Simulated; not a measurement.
Single-point calculation, with input and output: SnNH$_{2}$ClF$_{2}$

- system: SnNH$_{2}$ClF$_{2}$, SMILES [NH2][Sn]([F])([F])[Cl]
- method: UKS B3LYP/def2-mTZVPP

The geometry comes from this level: PBE0-D4/def2-TZVP. Figures and captions count atoms from 1; the log counts them from 0 in places.

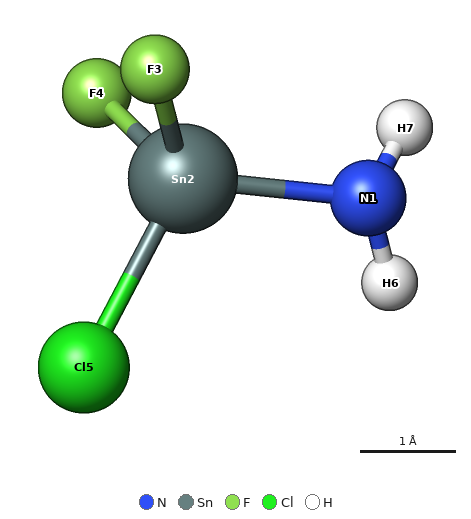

*The structure (ball-and-stick view, seen at a tilt; atoms are numbered from 1 in the order of the input). Sticks mark near contacts.*

Input:
```yaml
crystal:
  periodic: [false, false, false]
  atoms:
    - {symbol: N, position_ang: [-0.821276, 0.522331, 0.923759]}
    - {symbol: Sn, position_ang: [0.513841, -0.264504, -0.317040]}
    - {symbol: F, position_ang: [1.872095, -1.139693, 0.667617]}
    - {symbol: F, position_ang: [-0.182369, -1.673407, -1.386619]}
    - {symbol: Cl, position_ang: [1.487853, 1.292884, -1.671931]}
    - {symbol: H, position_ang: [-1.277650, 1.335909, 0.529323]}
    - {symbol: H, position_ang: [-1.531195, -0.141620, 1.209291]}
basis:
  gaussian: {orbitals: def2-mTZVPP}
magnetization: {spin_polarized: true, initial_magnetization: 0}
hamiltonian: {xc: {name: B3LYP}}
output: {forces: true}
```

Hardware: 4 threads of Arm Neoverse V2, 23 GiB of memory available, shared host.

Command:
```bash
dft run in.yaml --threads 4 --pin off --events-out ev --progress --plain --max-ram 10444MiB
```

Output:
```
Functional definition: B3LYP
  name "B3LYP"
  cite "Stephens, Devlin, Chabalowski & Frisch, J. Phys. Chem. 98, 11623 (1994) doi:10.1021/j100096a001"
  cite "Becke, Phys. Rev. A 38, 3098 (1988) doi:10.1103/PhysRevA.38.3098"
  cite "Lee, Yang & Parr, Phys. Rev. B 37, 785 (1988) doi:10.1103/PhysRevB.37.785"
  cite "Vosko, Wilk & Nusair, Can. J. Phys. 58, 1200 (1980) doi:10.1139/p80-159"
  parameter a0 = 0.2
  parameter ax = 0.72
  parameter ac = 0.81
  exchange = (1 - a0 - ax)*slater_x + ax*b88_x + a0*exact_x
  correlation = (1 - ac)*vwn_rpa_c + ac*lyp_c
1236 factors; their error is unknown
mean field evaluation 1: about -25308.2199 eV, gradient 5.7e1 eV
mean field evaluation 2: about -25281.1372 eV, gradient 1.0e2 eV
mean field evaluation 4: about -25318.9028 eV, gradient 5.3e0 eV
mean field evaluation 8: about -25319.0008 eV, gradient 1.4e-1 eV
mean field evaluation 16: about -25319.1160 eV, gradient 1.2e-4 eV
mean field -25319.11596079 eV, -930.4603496459 hartree, gradient 1.8e-5 eV, S^2 0.000000; 0 other end points of the search recorded, 0 dependent functions left out
the calculation of the forces begins
reference -25319.11622721 eV, -930.4603594367 hartree; 33, 33 occupied and 112, 112 virtual orbitals, 1236 factors
Total energy: -25319.11622721 eV, -930.4603594367 hartree
Atom 0 at    -0.821276     0.522331     0.923759 Å, force    -0.245507     0.258194     0.431751 eV/Å
Atom 1 at     0.513841    -0.264504    -0.317040 Å, force    -0.184142     0.282806     0.003683 eV/Å
Atom 2 at     1.872095    -1.139693     0.667617 Å, force     0.614496    -0.388332     0.451683 eV/Å
Atom 3 at    -0.182369    -1.673407    -1.386619 Å, force    -0.298209    -0.626935    -0.480229 eV/Å
Atom 4 at     1.487853     1.292884    -1.671931 Å, force     0.286464     0.459327    -0.389069 eV/Å
Atom 5 at    -1.277650     1.335909     0.529323 Å, force    -0.080293     0.056242    -0.028501 eV/Å
Atom 6 at    -1.531195    -0.141620     1.209291 Å, force    -0.092809    -0.041302     0.010683 eV/Å
Dipole moment:    -0.559329     0.396317     0.146543 e Å
```

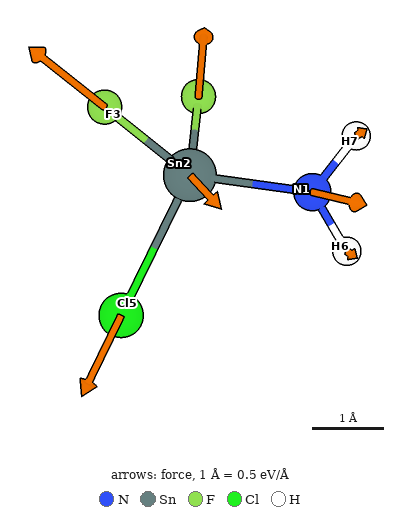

*Forces on the atoms as orange arrows (ball-and-stick view, seen at a tilt; atoms are numbered from 1 in the order of the input).*

The largest act on F3 (0.86 eV/Å); F4 (0.84 eV/Å); Cl5 (0.67 eV/Å); N1 (0.56 eV/Å), among others. The geometry is not a stationary point of this energy.

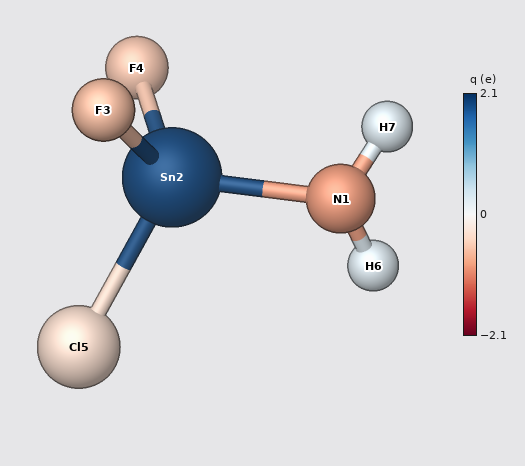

*Mulliken charges, as the colour of each atom (ball-and-stick view, seen at a tilt; atoms are numbered from 1 in the order of the input; Mulliken charges depend strongly on the basis).*

By element: N −0.91, Sn +1.97, F −0.62 to −0.61, Cl −0.38 and H +0.27 to +0.28 e.

Summary:

```json
{"quantity": "outcome", "value": "converged"}
{"quantity": "total energy", "value": "−25319.1162 eV"}
{"quantity": "SCF solution under orbital rotations", "value": "stable"}
{"quantity": "largest force (length of the vector)", "value": "0.856 eV/Å"}
{"quantity": "dipole moment", "value": "3.37 D"}
{"quantity": "wall time", "value": "3 s (CPU time 11 s)"}
{"quantity": "peak memory", "value": "0.52 GiB"}
```
